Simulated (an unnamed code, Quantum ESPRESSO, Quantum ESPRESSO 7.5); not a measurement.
# Pb: work function by face

Which face of Pb holds its electrons most tightly, and does packing explain the order?

Calculated with Quantum ESPRESSO 7.5; plane-wave DFT, PBE, GBRV ultrasoft pseudopotentials (geometry and cross-check by the unnamed code with PAW datasets; geometry under PBE).

**Measured values to reproduce.**

For Pb (polycrystalline sample, no single face), “Anisotropic work function of elemental crystals” (2019, arxiv:1902.07811) quotes earlier work: work function, loosely compared (polycrystalline sample, no single face) 4.25 eV.

Report form: the programs' logs are mostly left out.

### Step 1. The starting structure

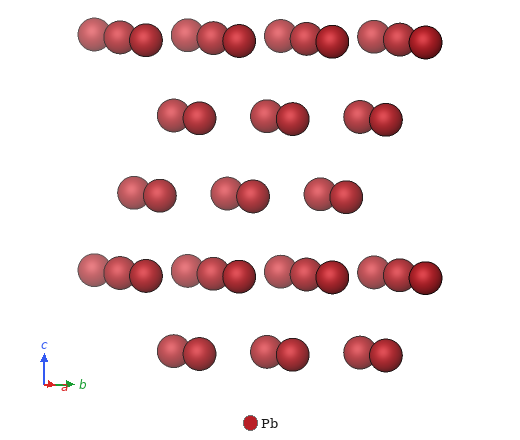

The starting structure, seen from the side, with the c axis up (lead red). 2×3×1 cells are drawn. Some periodic images of atoms are drawn too.

The cell holds 5 atoms: 5 Pb. Its edges and angles: a = 3.500 Å, b = 3.500 Å, c = 27.432 Å, α = 90.0°, β = 90.0°, γ = 60.0°. It derives from Pb. Vacuum lies along c.

### Step 2. Geometry from the unnamed code of (111)

A relaxation in the unnamed code fixes the structure of this slab for the runs on it.

The input, input.yaml:

```yaml
crystal:
  lattice:
    - [3.5001785669, 0.0, 0.0]
    - [1.7500892834, 3.0312435567, 0.0]
    - [0.0, 0.0, 27.43153533]
  atoms:
    - { symbol: Pb, position: [0.6666666667, 0.6666666667, 0.2916351529] }
    - { symbol: Pb, position: [0.0, 0.0, 0.3958175764] }
    - { symbol: Pb, position: [0.3333333333, 0.3333333333, 0.5] }
    - { symbol: Pb, position: [0.6666666667, 0.6666666667, 0.6041824236] }
    - { symbol: Pb, position: [0.0, 0.0, 0.7083648471] }
kpoints:
  mp_grid: { grid: [12, 12, 1] }
hamiltonian:
  xc: pbe
scf:
  occupations: { method: fermi_dirac, width: 0.1 }
  convergence: { dr2_threshold: 1.0e-08 }
efield:
  axis: 3
  dipole_correction: true
  ramp_position: 0.97
  ramp_width: 0.04
relax:
  f_tol: 0.01
  constraints: [{ sites: [2] }]
output:
  write_potential: true
  write_density: true
  volumetric_format: npy
```

Command:

```sh
$ dft run input.yaml --threads 4 --pin off --max-ram 8192MiB --backend cpu --events-out ev --progress --plain --runs-dir out
```

The job ended after 25 s (4 threads of Arm Neoverse N1, shared host; peak memory 0.66 GiB).

Step by step:

```
step  energy less that of the first step (eV)  largest force component (eV/Å)
   1                                   0.0000                          0.2186
   2                                  -0.0273                          0.0284
   3                                  -0.0281                          0.0036
```

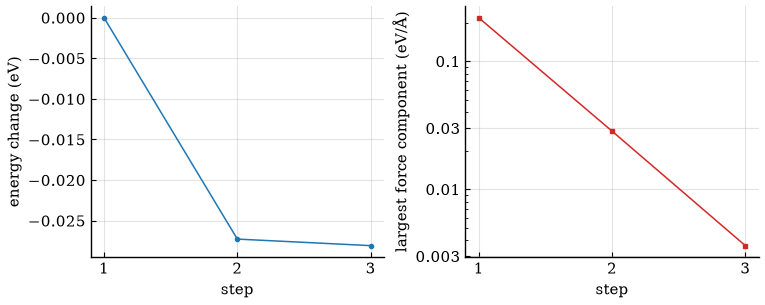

Energy and largest force along the relaxation.

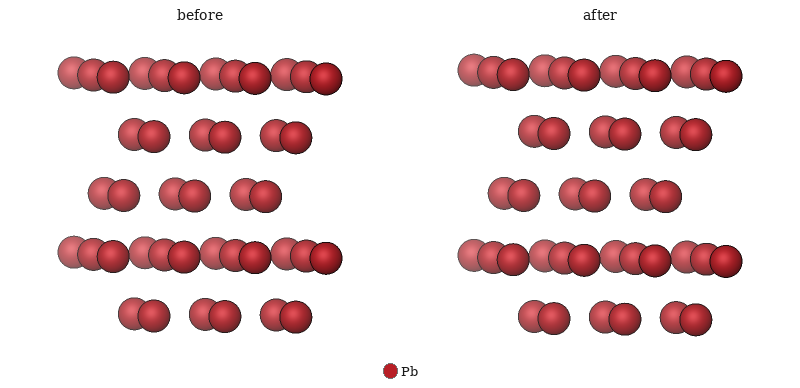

Before and after, at one scale.

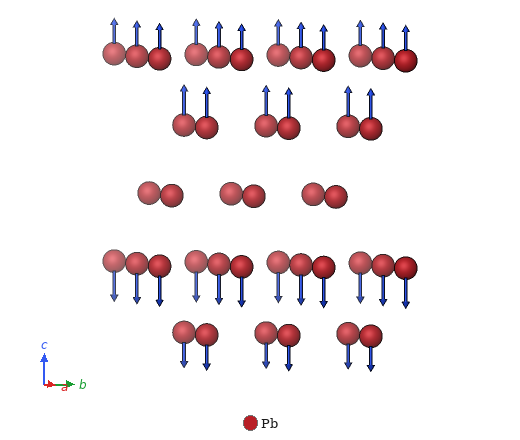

Displacements in the relaxation, exaggerated; the longest in the cell stands for 0.15 Å. 2×3×1 cells are drawn. Some periodic images of atoms are drawn too.

The atoms that moved most (Å):

```
atom     dx     dy      dz  length
 Pb4  0.000  0.000   0.151   0.151
 Pb2  0.000  0.000  -0.151   0.151
 Pb5  0.000  0.000   0.127   0.127
 Pb1  0.000  0.000  -0.127   0.127
```

The relaxed structure:

```xyz
5
Lattice="3.5002 0.0000 0.0000 1.7501 3.0312 0.0000 0.0000 0.0000 27.4315" Properties=species:S:1:pos:R:3
Pb    3.5002    2.0208    7.8730
Pb    0.0000    0.0000   10.7073
Pb    1.7501    1.0104   13.7158
Pb    3.5002    2.0208   16.7243
Pb    0.0000    0.0000   19.5586
```

The relaxation lowers the energy by 6 meV an atom. Held were the atoms numbered 3; the forces quoted are those on the free ones.

Read from the output:

```
free energy                     : -59531.7069 eV
energy at zero smearing         : -59531.6544 eV
smearing term TS                : 0.1050 eV
Fermi energy                    : 3.954 eV
symmetry operations             : 6
work function of the upper face : 3.754 eV
work function of the lower face : 3.754 eV
dipole along the normal         : 1.46e-6 e·Å
```

### Step 3. Ground state of (111), PBE

Both faces of the slab are alike, so a plain periodic cell serves and symmetry is kept.

Level of this step: plane-wave DFT, PBE, GBRV ultrasoft pseudopotentials (Quantum ESPRESSO 7.5).

The input, 111.pbe.in:

```
&control
  prefix = '111.pbe'
  outdir = './out'
  pseudo_dir = './pseudo'
  calculation = 'scf'
  tprnfor = .true.
/
&system
  ibrav = 0
  nat = 5
  ntyp = 1
  ecutwfc = 40
  ecutrho = 200
  occupations = 'smearing'
  smearing = 'mv'
  degauss = 0.02
/
&electrons
  conv_thr = 1e-07
  mixing_beta = 0.4
  electron_maxstep = 120
  mixing_mode = 'local-TF'
/
ATOMIC_SPECIES
  Pb  207.2000  pb_pbe_v1.uspp.F.UPF
CELL_PARAMETERS angstrom
  3.50017856689006 0.00000000002887 0.00000000000000
  1.75008928342003 3.03124355672304 0.00000000000000
  0.00000000000000 0.00000000000000 27.43153533000000
ATOMIC_POSITIONS crystal
  Pb  0.666666666667 0.666666666667 0.287004435378
  Pb  -0.000000000000 -0.000000000000 0.390327558823
  Pb  0.333333333333 0.333333333333 0.500000000000
  Pb  0.666666666667 0.666666666667 0.609672458939
  Pb  0.000000000000 -0.000000000000 0.712995578934
K_POINTS automatic
  12 12 1 0 0 0
```

Command:

```sh
$ OMP_NUM_THREADS=1 mpirun -n 4 pw.x -nk 4 -in 111.pbe.in > 111.pbe.out
```

This step gave:

```
free energy  : -11166.9462 eV
Fermi energy : 4.128 eV
```

### Step 4. Electrostatic potential of (111)

plot_num = 11 writes the bare and Hartree potential. It leaves out exchange and correlation, which fade slowly, so it flattens close to the surface.

The input, 111.pbe.pot.in:

```
&inputpp
  prefix = '111.pbe'
  outdir = './out'
  filplot = '111.pbe.pot.dat'
  plot_num = 11
/
```

Command:

```sh
$ OMP_NUM_THREADS=1 mpirun -n 4 pp.x -in 111.pbe.pot.in > 111.pbe.pot.out
```

Numbers from this step:

* work function of the upper face: 3.743 eV
* slope of the potential above: 8.00e-4 eV/Å
* upper vacuum line continued to the top atoms, over the Fermi level: 3.739 eV
* work function of the lower face: 3.743 eV
* slope of the potential below: -5.81e-4 eV/Å
* lower vacuum line continued to the bottom atoms, over the Fermi level: 3.740 eV

The potential energy, planar mean oscillates, so the rows of the table below give means over windows of 2.97 Å about each position, cut where the curve ends. Its maxima inside the range that stand out by 2 % of the span (Å: eV): 9.3: 1.05, 12.2: 1.60, 15.2: 1.60, 18.2: 1.05. Its minima: 7.9: -16.2, 10.7: -16.2, 13.7: -16.3, 16.7: -16.2, 19.5: -16.2.

Electrostatic potential energy of an electron; zero at the Fermi level. The potential energy, planar mean by z; means over each step:

```
z (Å)  potential energy, planar mean (eV)
 1.49                                3.74
 4.46                                3.67
 7.42                               -5.87
10.39                               -6.38
13.36                               -6.25
16.33                               -6.22
19.30                               -6.33
22.27                                3.39
25.24                                3.74
```

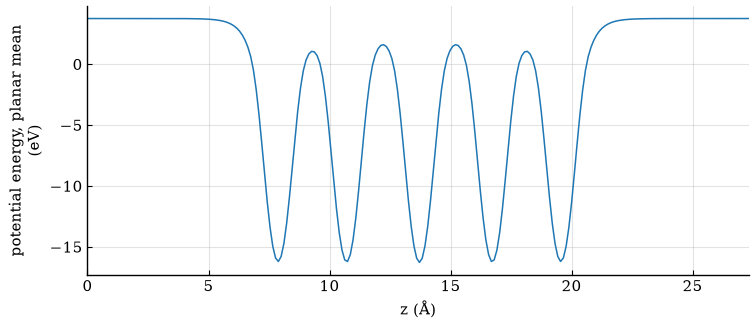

Potential energy, planar mean, plotted against z.

### Step 5. Ground state of (111), LDA

The same atoms under a second functional.

Level of this step: plane-wave DFT, LDA, GBRV ultrasoft pseudopotentials (Quantum ESPRESSO 7.5).

111.lda.in is the input of step 3 with these lines changed:

```diff
@@ -1,3 +1,3 @@
 &control
-  prefix = '111.pbe'
+  prefix = '111.lda'
   outdir = './out'
@@ -24,3 +24,3 @@
 ATOMIC_SPECIES
-  Pb  207.2000  pb_pbe_v1.uspp.F.UPF
+  Pb  207.2000  pb_lda_v1.uspp.F.UPF
 CELL_PARAMETERS angstrom
```

Command:

```sh
$ OMP_NUM_THREADS=1 mpirun -n 4 pw.x -nk 4 -in 111.lda.in > 111.lda.out
```

Read from the output:

```
free energy  : -11157.9427 eV
Fermi energy : 3.771 eV
```

### Step 6. Electrostatic potential of (111)

The input, 111.lda.pot.in:

```
&inputpp
  prefix = '111.lda'
  outdir = './out'
  filplot = '111.lda.pot.dat'
  plot_num = 11
/
```

Command:

```sh
$ OMP_NUM_THREADS=1 mpirun -n 4 pp.x -in 111.lda.pot.in > 111.lda.pot.out
```

Numbers from this step:

| Property | Result |
| --- | --- |
| work function of the upper face | 4.068 eV |
| slope of the potential above | 5.84e-4 eV/Å |
| upper vacuum line continued to the top atoms, over the Fermi level | 4.065 eV |
| work function of the lower face | 4.068 eV |
| slope of the potential below | -4.21e-4 eV/Å |
| lower vacuum line continued to the bottom atoms, over the Fermi level | 4.066 eV |

On (111) the work function under LDA lies +0.33 eV from PBE's.

### Step 7. Geometry from the unnamed code of (100)

Level of this step: plane-wave DFT, PBE, unnamed-code PAW (unnamed code).

input.yaml, the sections that differ from step 2:

```yaml
crystal:
  lattice:
    - [3.5001785669, 0.0, 0.0]
    - [0.0, 3.5001785669, 0.0]
    - [0.0, 0.0, 25.9]
  atoms:
    - { symbol: Pb, position: [0.0, 0.0, 0.3088803089] }
    - { symbol: Pb, position: [0.5, 0.5, 0.4044401544] }
    - { symbol: Pb, position: [0.0, 0.0, 0.5] }
    - { symbol: Pb, position: [0.5, 0.5, 0.5955598456] }
    - { symbol: Pb, position: [0.0, 0.0, 0.6911196911] }
kpoints:
  mp_grid: { grid: [8, 8, 1] }
# hamiltonian, scf, efield, relax, output: as in step 2
```

Command:

```sh
$ dft run input.yaml --threads 4 --pin off --max-ram 8192MiB --backend cpu --events-out ev --progress --plain --runs-dir out
```

Elapsed: 30 s, on 4 threads; peak memory 0.65 GiB; 1.9 min of CPU time.

The steps of the relaxation:

```
step  energy less that of the first step (eV)  largest force component (eV/Å)
   1                                   0.0000                          0.4819
   2                                  -0.0884                          0.0446
   3                                  -0.0918                          0.0136
   4                                  -0.0919                          0.0184
   5                                  -0.0920                          0.0006
```

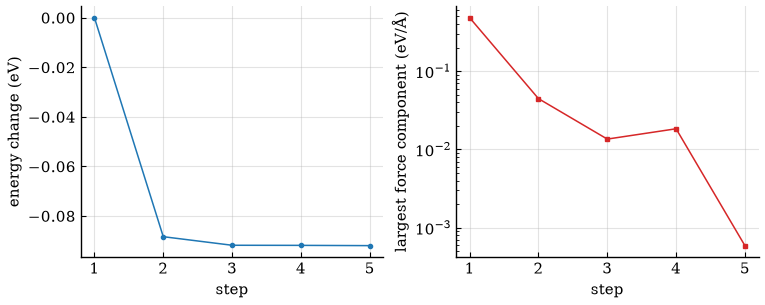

Energy and largest force along the relaxation.

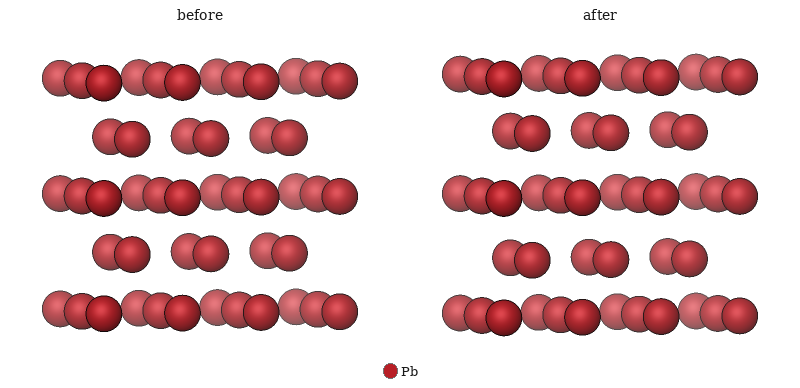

The structure before and after the relaxation, drawn at the same scale.

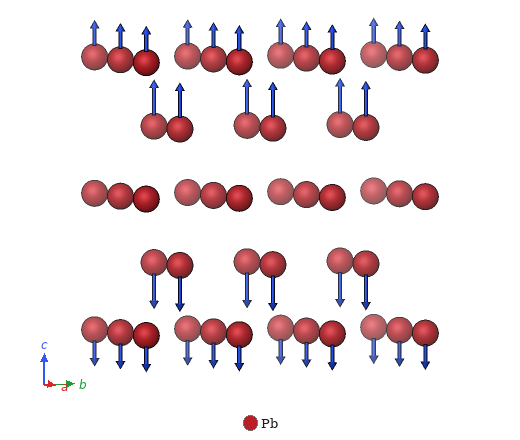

Displacements in the relaxation, exaggerated; the longest in the cell stands for 0.24 Å. 2×3×1 cells are drawn. Some periodic images of atoms are drawn too.

The atoms that moved most (Å):

```
atom     dx     dy      dz  length
 Pb2  0.000  0.000  -0.245   0.245
 Pb4  0.000  0.000   0.245   0.245
 Pb1  0.000  0.000  -0.178   0.178
 Pb5  0.000  0.000   0.178   0.178
```

The relaxed structure:

```xyz
5
Lattice="3.5002 0.0000 0.0000 0.0000 3.5002 0.0000 0.0000 0.0000 25.9000" Properties=species:S:1:pos:R:3
Pb    0.0000    0.0000    7.8225
Pb    1.7501    1.7501   10.2303
Pb    0.0000    0.0000   12.9500
Pb    1.7501    1.7501   15.6697
Pb    0.0000    0.0000   18.0775
```

The relaxation lowers the energy by 18 meV an atom. Held were the atoms numbered 3; the forces quoted are those on the free ones.

Read from the output:

```
free energy                     : -59531.6594 eV
energy at zero smearing         : -59531.6171 eV
smearing term TS                : 0.08454 eV
Fermi energy                    : 3.270 eV
symmetry operations             : 8
work function of the upper face : 3.745 eV
work function of the lower face : 3.745 eV
dipole along the normal         : 3.30e-7 e·Å
```

### Step 8. SCF with pw.x of (100), PBE

Level of this step: plane-wave DFT, PBE, GBRV ultrasoft pseudopotentials (Quantum ESPRESSO 7.5).

The input, 100.pbe.in:

```
&control
  prefix = '100.pbe'
  outdir = './out'
  pseudo_dir = './pseudo'
  calculation = 'scf'
  tprnfor = .true.
/
&system
  ibrav = 0
  nat = 5
  ntyp = 1
  ecutwfc = 40
  ecutrho = 200
  occupations = 'smearing'
  smearing = 'mv'
  degauss = 0.02
/
&electrons
  conv_thr = 1e-07
  mixing_beta = 0.4
  electron_maxstep = 120
  mixing_mode = 'local-TF'
/
ATOMIC_SPECIES
  Pb  207.2000  pb_pbe_v1.uspp.F.UPF
CELL_PARAMETERS angstrom
  3.50017856690000 0.00000000000000 0.00000000000000
  0.00000000000000 3.50017856690000 0.00000000000000
  0.00000000000000 0.00000000000000 25.90000000000000
ATOMIC_POSITIONS crystal
  Pb  0.000000000000 0.000000000000 0.302025550812
  Pb  0.500000000000 0.500000000000 0.394991972407
  Pb  0.000000000000 0.000000000000 0.500000000000
  Pb  0.500000000000 0.500000000000 0.605008026222
  Pb  -0.000000000000 0.000000000000 0.697974447514
K_POINTS automatic
  8 8 1 0 0 0
```

Command:

```sh
$ OMP_NUM_THREADS=1 mpirun -n 4 pw.x -nk 4 -in 100.pbe.in > 100.pbe.out
```

Read from the output:

| Property | Result |
| --- | --- |
| free energy | -11166.8943 eV |
| Fermi energy | 3.412 eV |

### Step 9. Potential by pp.x of (100)

The input, 100.pbe.pot.in:

```
&inputpp
  prefix = '100.pbe'
  outdir = './out'
  filplot = '100.pbe.pot.dat'
  plot_num = 11
/
```

Command:

```sh
$ OMP_NUM_THREADS=1 mpirun -n 4 pp.x -in 100.pbe.pot.in > 100.pbe.pot.out
```

Numbers from this step:

- work function of the upper face: 3.752 eV
- slope of the potential above: 4.65e-4 eV/Å
- upper vacuum line continued to the top atoms, over the Fermi level: 3.749 eV
- work function of the lower face: 3.752 eV
- slope of the potential below: -3.09e-4 eV/Å
- lower vacuum line continued to the bottom atoms, over the Fermi level: 3.750 eV

The potential energy, planar mean oscillates, so the rows of the table below give means over windows of 2.65 Å about each position, cut where the curve ends. Its maxima inside the range that stand out by 2 % of the span (Å: eV): 9.0: -0.352, 11.6: 1.01, 14.3: 1.01, 16.9: -0.352. Its minima: 7.8: -13.5, 10.2: -13.5, 13.0: -13.4, 15.7: -13.5, 18.1: -13.5.

Electrostatic potential energy of an electron; zero at the Fermi level. Potential energy, planar mean against z; means over each step:

```
z (Å)  potential energy, planar mean (eV)
 1.32                                3.75
 3.97                                3.74
 6.62                               -1.94
 9.27                               -7.25
11.92                               -5.48
14.57                               -5.47
17.22                               -7.11
19.87                                1.63
22.52                                3.75
25.17                                3.75
```

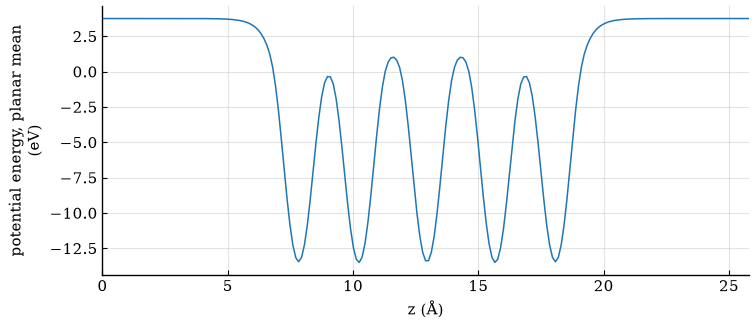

Potential energy, planar mean against z.

### Step 10. SCF with pw.x of (100), LDA

Level of this step: plane-wave DFT, LDA, GBRV ultrasoft pseudopotentials (Quantum ESPRESSO 7.5).

100.lda.in is the input of step 8 with these lines changed:

```diff
@@ -1,3 +1,3 @@
 &control
-  prefix = '100.pbe'
+  prefix = '100.lda'
   outdir = './out'
@@ -24,3 +24,3 @@
 ATOMIC_SPECIES
-  Pb  207.2000  pb_pbe_v1.uspp.F.UPF
+  Pb  207.2000  pb_lda_v1.uspp.F.UPF
 CELL_PARAMETERS angstrom
```

Command:

```sh
$ OMP_NUM_THREADS=1 mpirun -n 4 pw.x -nk 4 -in 100.lda.in > 100.lda.out
```

This step gave:

* free energy: -11157.7726 eV
* Fermi energy: 3.059 eV

### Step 11. Potential by pp.x of (100)

The input, 100.lda.pot.in:

```
&inputpp
  prefix = '100.lda'
  outdir = './out'
  filplot = '100.lda.pot.dat'
  plot_num = 11
/
```

Command:

```sh
$ OMP_NUM_THREADS=1 mpirun -n 4 pp.x -in 100.lda.pot.in > 100.lda.pot.out
```

This step gave:

- work function of the upper face: 4.075 eV
- slope of the potential above: 3.46e-4 eV/Å
- upper vacuum line continued to the top atoms, over the Fermi level: 4.073 eV
- work function of the lower face: 4.075 eV
- slope of the potential below: -2.28e-4 eV/Å
- lower vacuum line continued to the bottom atoms, over the Fermi level: 4.074 eV

On (100) the work function under LDA lies +0.32 eV from PBE's.

### Step 12. Relaxation with the unnamed code of (110)

Level of this step: plane-wave DFT, PBE, unnamed-code PAW (unnamed code).

System of this step: Pb(110), 7 layers. The cell holds 7 atoms: 7 Pb. Cell: a = 4.950 Å, b = 3.500 Å, c = 26.501 Å, α = 90.0°, β = 90.0°, γ = 90.0°. It derives from Pb. Vacuum lies along c.

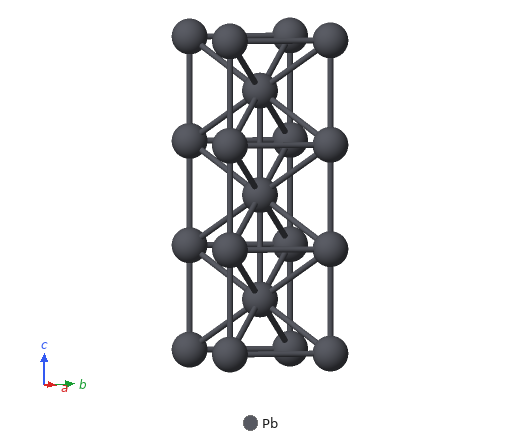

The cell of this step (lead dark grey). Some periodic images of atoms are drawn too.

input.yaml, the sections that differ from step 7:

```yaml
crystal:
  lattice:
    - [4.95, 0.0, 0.0]
    - [0.0, 3.5001785669, 0.0]
    - [0.0, 0.0, 26.5005357006]
  atoms:
    - { symbol: Pb, position: [0.0, 0.0, 0.3018806899] }
    - { symbol: Pb, position: [0.5, 0.5, 0.3679204599] }
    - { symbol: Pb, position: [0.0, 0.0, 0.43396023] }
    - { symbol: Pb, position: [0.5, 0.5, 0.5] }
    - { symbol: Pb, position: [0.0, 0.0, 0.56603977] }
    - { symbol: Pb, position: [0.5, 0.5, 0.6320795401] }
    - { symbol: Pb, position: [0.0, 0.0, 0.6981193101] }
kpoints:
  mp_grid: { grid: [6, 8, 1] }
relax:
  f_tol: 0.01
  constraints: [{ sites: [2, 3, 4] }]
# hamiltonian, scf, efield, output: as in step 7
```

Command:

```sh
$ dft run input.yaml --threads 4 --pin off --max-ram 8192MiB --backend cpu --events-out ev --progress --plain --runs-dir out
```

Elapsed: 79 s, on 4 threads; peak memory 1 GiB; 5.2 min of CPU time.

The steps of the relaxation:

```
step  energy less that of the first step (eV)  largest force component (eV/Å)
   1                                   0.0000                          0.3537
   2                                  -0.0622                          0.1143
   3                                  -0.0728                          0.0119
   4                                  -0.0729                          0.0013
```

Forces are held to the 4 operations that the run works with; a distortion that breaks them can't arise in this run.

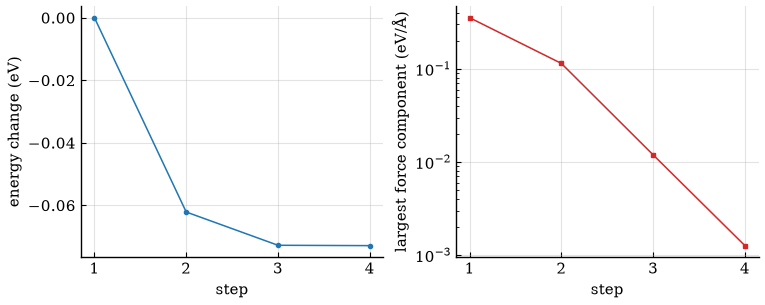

Energy and largest force along the relaxation.

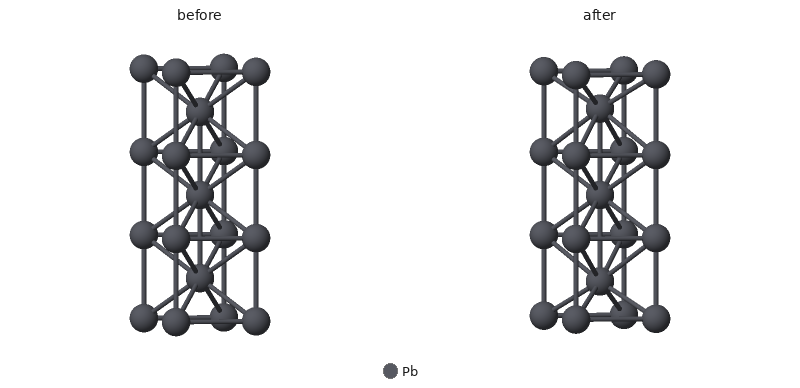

The structure before and after the relaxation, drawn at the same scale.

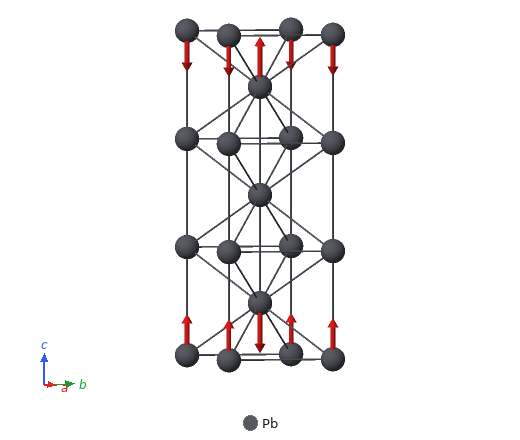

Displacements in the relaxation, exaggerated; the longest in the cell stands for 0.14 Å. Some periodic images of atoms are drawn too.

The atoms that moved most (Å):

```
atom     dx     dy      dz  length
 Pb6  0.000  0.000   0.136   0.136
 Pb2  0.000  0.000  -0.136   0.136
 Pb1  0.000  0.000   0.105   0.105
 Pb7  0.000  0.000  -0.105   0.105
```

The relaxation lowers the energy by 10 meV an atom. Held were the atoms numbered 3, 4 and 5; the forces quoted are those on the free ones.

Numbers from this step:

* free energy: -83344.1939 eV
* energy at zero smearing: -83344.1289 eV
* smearing term TS: 0.1301 eV
* Fermi energy: 3.070 eV
* symmetry operations: 4
* work function of the upper face: 3.721 eV
* work function of the lower face: 3.721 eV
* dipole along the normal: 2.94e-7 e·Å

(Part 1 of 2 ends here.)

[Logs are printed without paths, hosts, clocks, repeated set-up lines and the standing remarks that a program may print on its own settings, such as how far it seeks lower states.]

[Hosts, paths, dates, database ids (printed as entryN), source tags and the programs' standing remarks are cut or masked in the printed files.]

[Maps of the electrostatic potential energy from the unnamed code leave out the sawtooth potential of an applied field or a dipole correction, so their vacuum need not be flat; planar profiles and work functions include it.]
